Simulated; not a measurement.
# How CsI absorbs light

CsI in the cubic space group Pm3̄m, with a = 4.567 Å. The program computed the response with PBE, from independent transitions between the bands, on a mesh of 8 × 8 × 8 k-points, with Gaussian lines of 0.25 eV full width. The curve follows from the dielectric function.

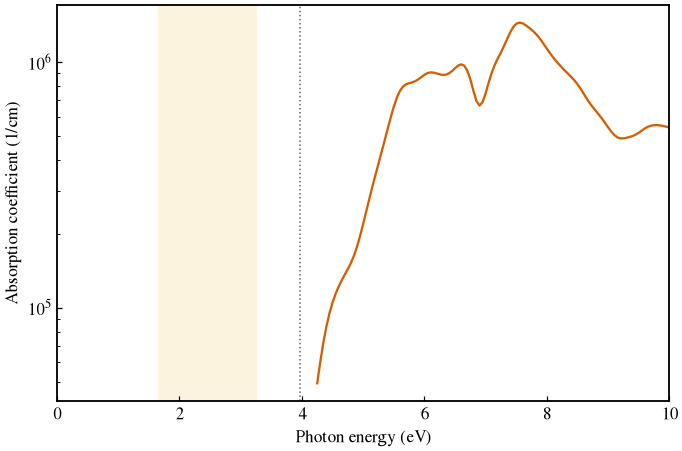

The dotted line marks the smallest vertical gap on the mesh, 3.97 eV. The absorption curve is drawn from 4.2 eV on, since nearer the gap the width of the lines shapes it. At 5.0 eV the coefficient is 220000 per cm, so the intensity falls to 1/e within 45.6 nm. Visible light is shaded. All of it lies below the calculated gap, so a perfect crystal would be colourless at this level.

Weak waves in the curves can still stem from the k-mesh. Excitons are missing, so measured absorption is stronger near its onset. Local fields are left out too. Since PBE tends to underestimate gaps, a measured spectrum probably starts at higher energy, and what the run absorbs below the true gap is an error of the functional. Spin–orbit coupling, sizeable for I, isn't included.

Cost of the run (SCF and optical response, PBE, CsI, 2 atoms, k-mesh 5×5×5, cutoff 420 eV, dense mesh 8×8×8): 12 s of wall time on 4 threads of Arm Neoverse V1, shared host.
